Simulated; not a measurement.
# From PBE to G0W0: NbS2Cl2 (layers cut from the bulk crystal)

How far does one-shot GW move the PBE gap of NbS2Cl2 (layers cut from the bulk crystal)?

Main program and level: unnamed code; PBE, then G0W0 on it, plane waves, PAW.

### Step 1. The structure

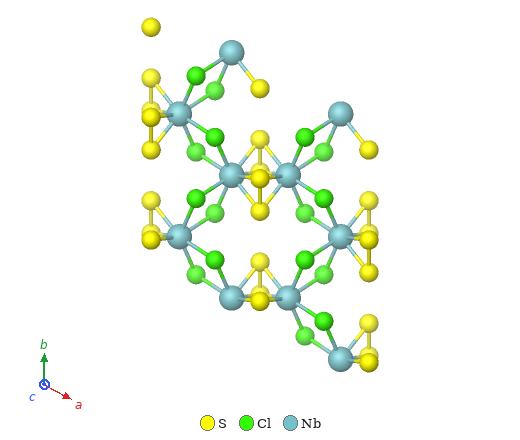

Start, viewed from above; sulfur yellow, chlorine green, niobium teal. 2×2×1 cells are drawn. Bonds to atoms that aren't drawn are left out. Some periodic images of atoms are drawn too.

The cell holds 10 atoms: 4 S, 4 Cl and 2 Nb. Cell: a = 6.356 Å, b = 6.238 Å, c = 31.300 Å, α = 90.0°, β = 90.0°, γ = 119.4°. It derives from NbS2Cl2. Vacuum lies along c.

The structure was relaxed with PBE-D3(BJ). The runs that relaxed it are not among those shown. The Coulomb interaction is cut off across the vacuum.

### Step 2. The PBE band structure

The cheap functional maps the bands first; the places of the edges decide which points the dearer methods must see.

This step: DFT, PBE, plane waves, PAW; PAW set soft_1.

The input, input.yaml:

```yaml
crystal:
  lattice:
    - [6.3563652822, 0.0184307147, 0.0]
    - [-3.0768572646, 5.4266171689, 0.0]
    - [0.0, 0.0, 31.3]
  atoms:
    - { symbol: S, position: [1.0, 0.1511311842, 0.4349992932] }
    - { symbol: Cl, position: [0.4135834069, 0.0202418744, 0.453724526] }
    - { symbol: Cl, position: [0.5864165931, 0.6066584675, 0.453724526] }
    - { symbol: S, position: [1.0, 0.4166964946, 0.4720881732] }
    - { symbol: Nb, position: [0.7406669495, 0.9941661357, 0.5] }
    - { symbol: Nb, position: [0.2593330505, 0.2534991863, 0.5] }
    - { symbol: S, position: [1.0, 0.8309688274, 0.5279118268] }
    - { symbol: Cl, position: [0.4135834069, 0.6410068545, 0.546275474] }
    - { symbol: Cl, position: [0.5864165931, 0.2274234476, 0.546275474] }
    - { symbol: S, position: [1.0, 0.0965341378, 0.5650007068] }
  periodic: [true, true, false]
kpoints:
  mp_grid: { grid: [3, 3, 1] }
  band_path:
    path:
      - [0, 0, 0]
      - [0.5, 0, 0]
      - [0.3333333333333, 0.3333333333333, 0]
      - [0, 0, 0]
    npoints: 10
hamiltonian:
  xc: pbe
  pseudopotentials: { kind: paw, paw: { folder: soft_1 } }
scf:
  occupations: { method: fermi_dirac, width: 0.02 }
  n_extra_bands: 7
output:
  eigenvalues: true
  write_density: true
  write_potential: true
  elf: true
  volumetric_format: npy
```

Launch:

```
$ dft run input.yaml --threads 4 --pin off --max-ram 17510MiB --backend cpu --events-out ev --progress --plain --runs-dir out
```

Numbers of over 12 decimals in the logs are rounded to 6 here.

The log of the run:

```text
scf.n_extra_bands = 7 over 39 filled bands (N_el = 78.0): the run solves 46 bands
Engine: dft, aarch64-unknown-linux-gnu
Pseudopotentials: kind: paw
Pseudopotential: S, paw, valence charge 6, recommended cutoff 420 eV (normal), soft_1/S.paw
Pseudopotential: Cl, paw, valence charge 7, recommended cutoff 420 eV (normal), soft_1/Cl.paw
Pseudopotential: Nb, paw, valence charge 13, recommended cutoff 420 eV (normal), soft_1/Nb.paw
Functional definition: PBE
  parameter kappa = 0.804
  parameter beta = 0.066725
  exchange = pbe_x(kappa = kappa, mu = beta*pi^2/3)
  correlation = pbe_c(beta = beta)
Crystal: 10 atoms, lattice volume = 1081.423 Å³
Basis set: ecut = 420 eV, 21253 PW (Γ)
Bands: 46, of which v1, the nominal top of the filled ones, is band 39 counted from 1 (38 counted from 0)
Symmetry: 4 space group operations
Space group: C2/m (ITA 12), of the structure as read, at distance tolerance 1.0e-4 Å
k-points: 4 of 9
Non-local potential: S, projectors of the file, l = 0: 2, l = 1: 2, l = 2: 1
Non-local potential: Cl, projectors of the file, l = 0: 2, l = 1: 2, l = 2: 1
Non-local potential: Nb, projectors of the file, l = 0: 3, l = 1: 2, l = 2: 2, l = 3: 1
PAW form: soft (Blöchl's): semilocal exchange-correlation on the pseudo side does not see the compensation charge
PAW one-centre angular grid: S, 110 points (default); XC on 64 Gauss nodes
PAW one-centre angular grid: Cl, 110 points (default); XC on 64 Gauss nodes
PAW one-centre angular grid: Nb, 590 points (default); XC on 64 Gauss nodes
Initial density: superposition of atomic densities (neutral atoms: chi_scale 0, normalization atom)
Initial wavefunctions: pseudopotential atomic-orbital guess
Functional: x = pbe(κ = 0.804, μ = 0.219515), c = pbe(β = 0.066725)
SCF iter   1: F=—  HF=-17044.815638 eV  |F-HF|=—  |Δ(HF+E_count)|=         —  Δρ=2.79e-2  dr2=1.31e1  ethr=3.10e-3  ⟨swp⟩=12.2  Hψ=1240  notcnv=0
preconditioner: auto → Resta (q_TF=auto, 1.760 Å⁻¹)  ε∞=1.8  [insulator: Δε(μ)=1.525 eV  Ē_g=9.706 eV  σ=0.020 eV  W_gap=1.00  n_scr=94 (ndim 8)  ℏωp=8.9 eV  f_vac=0.770  D(μ)=0.00/eV (n_scr^D=0)  ε∞_Penn≈1.8  vacuum switching on, ρ_ref=6.8e-3 e/Å³]
SCF iter   2: F=—  HF=-17042.547221 eV  |F-HF|=—  |Δ(HF+E_count)|=    2.27e0  Δρ=1.69e-2  dr2=8.51e0  ethr=3.10e-3  ⟨swp⟩=5.2  Hψ=525  notcnv=0  defer=6
SCF iter   3: F=—  HF=-17041.455535 eV  |F-HF|=—  |Δ(HF+E_count)|=    1.09e0  Δρ=8.58e-3  dr2=9.69e-1  ethr=3.10e-3  ⟨swp⟩=5.0  Hψ=577  notcnv=0  defer=6
SCF iter   4: F=—  HF=-17041.292354 eV  |F-HF|=—  |Δ(HF+E_count)|=   1.63e-1  Δρ=3.00e-3  dr2=5.20e-2  ethr=1.24e-3  ⟨swp⟩=4.2  Hψ=379  notcnv=0  defer=5
SCF iter   5: F=—  HF=-17041.289602 eV  |F-HF|=—  |Δ(HF+E_count)|=   2.75e-3  Δρ=7.25e-4  dr2=7.36e-3  ethr=6.67e-5  ⟨swp⟩=4.8  Hψ=495  notcnv=0  defer=5
SCF iter   6: F=—  HF=-17041.288541 eV  |F-HF|=—  |Δ(HF+E_count)|=   1.06e-3  Δρ=1.86e-4  dr2=3.42e-4  ethr=9.44e-6  ⟨swp⟩=3.8  Hψ=445  notcnv=0  defer=5
SCF iter   7: F=—  HF=-17041.288588 eV  |F-HF|=—  |Δ(HF+E_count)|=   4.70e-5  Δρ=6.76e-5  dr2=6.03e-5  ethr=4.38e-7  ⟨swp⟩=3.0  Hψ=456  notcnv=0  defer=5
SCF iter   8: F=—  HF=-17041.288587 eV  |F-HF|=—  |Δ(HF+E_count)|=   1.24e-6  Δρ=2.26e-5  dr2=4.23e-6  ethr=7.73e-8  ⟨swp⟩=2.0  Hψ=282  notcnv=0  defer=5
SCF iter   9: F=—  HF=-17041.288588 eV  |F-HF|=—  |Δ(HF+E_count)|=   8.00e-7  Δρ=7.92e-6  dr2=7.03e-7  ethr=5.42e-9  ⟨swp⟩=3.2  Hψ=409  notcnv=0  defer=5
SCF iter  10: F=-17041.288588 eV  HF=-17041.288588 eV  |F-HF|=1.05e-8  |Δ(HF+E_count)|=   2.83e-7  Δρ=1.70e-6  dr2=4.12e-8  ethr=1.28e-10  ⟨swp⟩=15.5  Hψ=972  notcnv=0
SCF 1 converged in 10 iterations: F = -17041.288588 eV  dr2 = 4.12e-8
  greatest PAW one-centre occupation: 0.998 electrons in one spin orbital (limit 2), on the Nb atom at site 5 (counted from 0), in its partial waves of l = 0
NSCF: frozen V_eff on 31 k-points
WARN: The output density's exchange-correlation potential varies sharply where the density is thin. Do not read a vacuum level from v_tot or v_xc, or from such a field of the output density. On a cell that repeats whose density bears no net charge and no dipole along the vacuum's axis use v_es (v_loc + v_h of the components); under efield.dipole_correction with no amplitude use v_es + v_field, which holds any externa [...]
SCF converged after 10 iterations
Free energy (F): -17041.288588 eV
Harris-Foulkes:  -17041.288588 eV  (|F-HF|=1.05e-8)
Internal energy: -17041.288588 eV  (E = F + TS)
E sigma→0 (E₀):  -17041.288588 eV
Fermi energy:    -4.785594 eV
--- Per-component energies (eV) ---
  E_band       = -1412.243440
  E_kinetic    = 1777.513088
  E_local      = -104090.798175  (includes V_loc(G=0)·N_el)
  E_nonlocal   = 451.600652
  E_hartree    = 50965.038760
  E_xc         = -1116.060470
  E_vxc        = -1196.918401  (∫ρ·V_xc dr)
  E_paw        = -11233.884078  (= ΣΔE_a)
  E_vpaw       = -283.706653  (= ΣTr[D̂ρ^β])
  E_aug_tail   = 0.000531  (compensation charges beyond the density's cutoff)
  E_ewald      = 46205.301104
  E_smearing   = -0.000000  (= −TS)
  E_closure    = -0.000000  (closes the sum)
  Σ components = -17041.288588   (vs F -17041.288588, Δ=0.00e0)
--- Band table (eV) ---
  k-point 0: bands = [... 35 lower, -7.1569, -7.1447, -6.6409, -5.7718, -3.8133, -3.2914, -3.0602, -2.7255, ... 3 higher]
  k-point 1: bands = [... 35 lower, -7.2957, -6.8308, -6.5290, -5.6869, -3.6765, -3.3748, -3.2812, -2.9874, ... 3 higher]
  k-point 2: bands = [... 35 lower, -7.1505, -7.0896, -6.6637, -5.6423, -3.9397, -3.3149, -3.2598, -2.9315, ... 3 higher]
  k-point 3: bands = [... 35 lower, -7.1895, -7.0543, -6.4929, -5.6562, -3.5322, -3.4866, -3.4042, -3.0382, ... 3 higher]
```

Run time: 18 s. Hardware: 4 threads of Arm Neoverse V1, shared host; peak memory 1.7 GiB.

Reading the cycles: dr2 is the Hartree energy of the density residual (eV), the measure of convergence; HF is the Harris–Foulkes estimate of the energy, which meets the free energy F at convergence.

Numbers from this step:

| Item | Value |
| --- | --- |
| filled bands | 39 |
| gap | 1.638 eV |
| valence top at | k = (0.400, 0.000, 0.000) |
| conduction bottom at | M |
| least direct gap | 1.639 eV |
| cell height | 31.30 Å |
| thickness between outer atoms | 4.069 Å |
| ionisation potential (top face) | 5.640 eV |
| electron affinity (top face) | 4.003 eV |

The gap is indirect, with the least direct gap 0.002 eV higher.

The electronic bands at the labelled points (eV, zero at the top of the highest nominally filled band):

```
point  band 36  band 37  band 38  band 39  band 40  band 41  band 42  band 43
    Γ    -1.52    -1.50    -1.00    -0.13     1.83     2.35     2.58     2.91
    M    -1.60    -1.39    -1.06     0.00     1.64     2.29     2.48     2.65
    K    -1.55    -1.41    -0.85    -0.02     2.11     2.15     2.24     2.60
    Γ    -1.52    -1.50    -1.00    -0.13     1.83     2.35     2.58     2.91
```

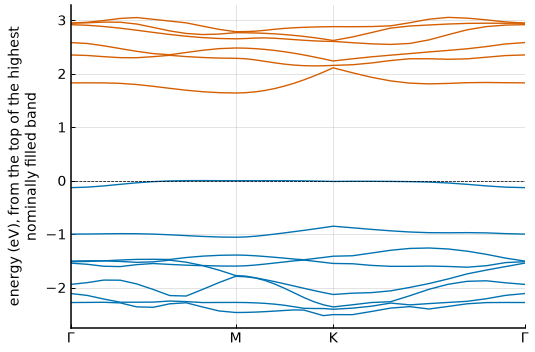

Electronic bands along the path; lines of filled and empty bands in two colours.

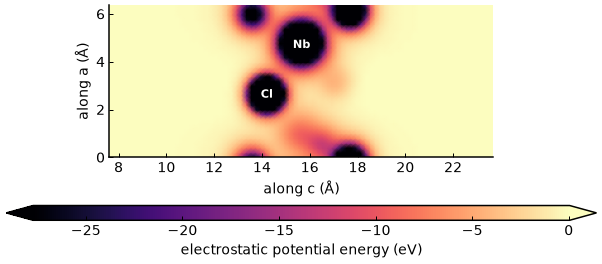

Electrostatic potential energy in the ca plane at fractional y = 0.020, with atoms of Cl and Nb within 0.2 Å of it. With pseudopotentials it is smooth inside the atoms' cores, unlike the true potential. The far vacuum is left out of the map.

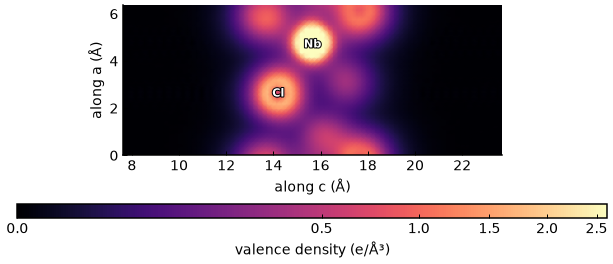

Valence density in the ca plane at fractional y = 0.020, with atoms of Cl and Nb within 0.2 Å of it. It is the smooth field of the valence electrons, not physical close to the nuclei. The colour scale is stretched toward low values. The far vacuum is left out of the map.

### Step 3. One-shot GW

G0W0 replaces the xc potential by the self-energy, built once from these orbitals. Only a window of levels is corrected, while the sums run over the empty bands that the input names. This step takes PAW set soft_1 files.

This step: G0W0 on PBE, plane waves, PAW; PAW set soft_1.

input.yaml, the sections that differ from step 2:

```yaml
kpoints:
  mp_grid: { grid: [3, 3, 1] }
scf:
  occupations: { method: fixed }
  convergence: { dr2_threshold: 1.0e-10 }
gw:
  n_empty_bands: 868
  ecut_chi: 50.0
  qp_bands: [v3, c3]
  qp_kpoints: band_edges
  screening: { model: contour_deformation }
# crystal, hamiltonian: as in step 2
# output: removed
```

The log of the run:

```text
[...]
Crystal: 10 atoms, lattice volume = 1081.423 Å³
Basis set: ecut = 420 eV, 21253 PW (Γ)
Bands: 49, of which v1, the nominal top of the filled ones, is band 39 counted from 1 (38 counted from 0)
Symmetry: 4 space group operations
[...]
k-points: 4 of 9
[...]
SCF iter   1: F=—  HF=-17044.809404 eV  |F-HF|=—  |Δ(HF+E_count)|=         —  Δρ=2.78e-2  dr2=1.30e1  ethr=3.10e-3  ⟨swp⟩=7.0  Hψ=1063  notcnv=0  defer=27
[...]
SCF iter  13: F=-17041.288588 eV  HF=-17041.288588 eV  |F-HF|=3.64e-11  |Δ(HF+E_count)|=  1.60e-10  Δρ=5.46e-8  dr2=6.28e-11  ethr=1.00e-12  ⟨swp⟩=20.2  Hψ=1096  notcnv=0
SCF 1 converged in 13 iterations: F = -17041.288588 eV  dr2 = 6.28e-11
[...]
NSCF: frozen V_eff on 4 k-points
G₀W₀ screening: q 1/4
[... further progress lines ...]
[...]
SCF converged after 13 iterations
Free energy (F): -17041.288588 eV
[...]
Internal energy: -17041.288588 eV  (E = F + TS)
E sigma→0 (E₀):  -17041.288588 eV
Fermi energy:    -5.642229 eV
[...]
--- Band table (eV) ---
  k-point 0: bands = [... 35 lower, -7.1568, -7.1446, -6.6409, -5.7718, -3.8134, -3.2914, -3.0602, -2.7254, ... 6 higher]
  k-point 1: bands = [... 35 lower, -7.2957, -6.8308, -6.5290, -5.6869, -3.6765, -3.3748, -3.2812, -2.9874, ... 6 higher]
  k-point 2: bands = [... 35 lower, -7.1504, -7.0896, -6.6637, -5.6422, -3.9397, -3.3149, -3.2598, -2.9315, ... 6 higher]
  k-point 3: bands = [... 35 lower, -7.1895, -7.0543, -6.4929, -5.6561, -3.5322, -3.4866, -3.4042, -3.0382, ... 6 higher]
--- G₀W₀: contour deformation, 6 samples at zero and on the imaginary axis and 1 off it, 9 q-points, 868 empty bands' worth ---
  eigenvalues of the whole cell's RPA ε∞ on this k-mesh (on a slab, of 1 + 4πα/V) = 1.1506, 1.8737, 2.0126; static W/v taken at q = 0 is 0.661377
  gw.qp_kpoints: band_edges: 4 of 4 stored k-points solved, in 1 pass; an edge of the gap read off the rows below is read off those points alone
    ik  band        ε_KS         Σx   Σc(E_QP)       V_xc       Z   E_QP_lin       E_QP  E_QP is
     0    37     -7.1446   -19.8169     2.4788   -16.6803  0.7477    -7.8132    -7.8024  root
     0    38     -6.6409   -18.3067     1.7533   -16.0071  0.7553    -7.1940    -7.1872  root
     0    39     -5.7718   -19.0454     1.1155   -17.6216  0.7542    -6.0820    -6.0802  root
     0    40     -3.8134   -10.3550    -3.4640   -15.0987  0.7620    -2.4871    -2.5336  root
     0    41     -3.2914   -13.0397    -4.2997   -18.7168  0.7486    -1.8493    -1.9139  root
     0    42     -3.0602   -11.8225    -4.0682   -17.2133  0.7487    -1.6748    -1.7375  root
     1    37     -6.8308   -19.4056     2.2052   -16.5808  0.7548    -7.4593    -7.4504  root
     1    38     -6.5290   -18.6850     1.8918   -16.2332  0.7555    -7.0962    -7.0889  root
     1    39     -5.6869   -19.0405     1.1526   -17.5625  0.7562    -6.0142    -6.0123  root
     1    40     -3.6765   -10.8472    -3.8607   -16.0124  0.7602    -2.3196    -2.3720  root
     1    41     -3.3748   -12.0516    -4.1156   -17.5180  0.7538    -1.9645    -2.0239  root
     1    42     -3.2812   -12.1157    -4.1786   -17.6387  0.7528    -1.8763    -1.9368  root
     2    37     -7.0896   -19.9914     2.4754   -16.8512  0.7476    -7.7649    -7.7543  root
     2    38     -6.6637   -18.3441     1.9012   -15.8583  0.7547    -7.2566    -7.2484  root
     2    39     -5.6422   -18.8280     1.0963   -17.3996  0.7570    -5.9764    -5.9744  root
     2    40     -3.9397   -11.0832    -3.8059   -16.1885  0.7615    -2.5930    -2.6403  root
     2    41     -3.3149   -12.5014    -4.2509   -18.1211  0.7527    -1.8827    -1.9460  root
     2    42     -3.2598   -11.9557    -4.0396   -17.3430  0.7520    -1.8494    -1.9121  root
     3    37     -7.0543   -18.8461     2.0281   -16.2284  0.7511    -7.6519    -7.6439  root
     3    38     -6.4929   -18.7629     2.0494   -16.1050  0.7570    -7.1100    -7.1015  root
     3    39     -5.6561   -18.8703     1.1013   -17.4443  0.7563    -5.9828    -5.9809  root
     3    40     -3.5322   -10.9963    -3.8758   -16.1799  0.7575    -2.1688    -2.2245  root
     3    41     -3.4866   -12.6421    -4.2706   -18.2847  0.7556    -2.0574    -2.1146  root
     3    42     -3.4042   -11.5975    -4.1123   -17.0337  0.7559    -2.0228    -2.0803  root
```

It took 9.1 min on 4 threads; peak memory 13 GiB.

Numbers from this step:

```yaml
bands_summed: 907
plane_waves_in_the_screening_matrix: 901
q_points_in_the_mesh: 9
g0w0_gap_on_the_mesh: 3.334 eV
k_of_the_valence_top: 0.3333, 0, 0
k_of_the_conduction_bottom: 0.3333, 0, 0
starting_gap_on_the_mesh: 1.703 eV
z_at_the_valence_top: 0.7570
z_at_the_conduction_bottom: 0.7615
least_direct_g0w0_gap_on_the_computed_points: 3.334 eV
```

The gap on the mesh goes from 1.70 eV to 3.33 eV, a correction of +1.63 eV. Between the two edge states, bare exchange in place of the xc potential would open the gap by 6.53 eV, and correlation takes back 4.90 eV. The start differs from the 1.64 eV found before because this mesh misses an edge.

Limits: finite bands, cutoff and mesh; coarse mesh for a sheet; no spin-orbit coupling. v1 is the top filled band, c1 the lowest empty one. The levels before and after the correction (eV, zero at the valence-band top of each column):

```
           conduction bottom  valence top
Kohn-Sham               1.70         0.00
     G0W0               3.33         0.00
```

```
                    level  occupation  energy (eV)
Kohn-Sham  (0.333 0 0) v3           2       -1.447
Kohn-Sham  (0.333 0 0) v2           2       -1.022
Kohn-Sham  (0.333 0 0) v1           2        0.000
Kohn-Sham  (0.333 0 0) c1           0        1.703
Kohn-Sham  (0.333 0 0) c2           0        2.327
Kohn-Sham  (0.333 0 0) c3           0        2.382
     G0W0  (0.333 0 0) v3           2       -1.780
     G0W0  (0.333 0 0) v2           2       -1.274
     G0W0  (0.333 0 0) v1           2        0.000
     G0W0  (0.333 0 0) c1           0        3.334
     G0W0  (0.333 0 0) c2           0        4.028
     G0W0  (0.333 0 0) c3           0        4.062
```

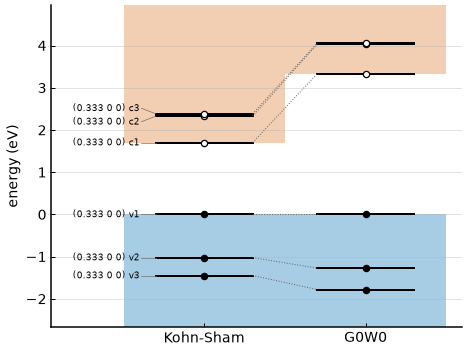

Levels before and after the correction. Shaded: valence and conduction bands. Filled marks are occupied levels, open marks empty ones.

How the two edges are built up, in eV (the quasiparticle level is the starting level plus Σx plus Σc less Vxc):

```
 run               edge  start      Σx     Σc     Vxc     Z     QP
G0W0        valence top  -5.64  -18.83   1.10  -17.40  0.76  -5.97
G0W0  conduction bottom  -3.94  -11.08  -3.81  -16.19  0.76  -2.64
```

The mesh misses an edge: the PBE gap is 1.70 eV on it and 1.64 eV over path and its own mesh together. Taking the shift of +1.63 eV as rigid gives 3.27 eV for the zone.

(Continued in part 2 of 2.)

[Paths, hosts, dates, memory and timing lines, banners, echoed tables and standing remarks are left out of the program output.]

[Logs are printed without paths, hosts, clocks, repeated set-up lines and the standing remarks that a program may print on its own settings, such as how far it seeks lower states.]

[Runs of the session that timed out or met a known fault of the program may be left out.]

[Cells called generated may have been cut or substituted from an entry of the Crystallography Open Database or the Materials Project.]

[Hosts, paths, dates, database ids (printed as entryN), source tags and the programs' standing remarks are cut or masked in the printed files.]
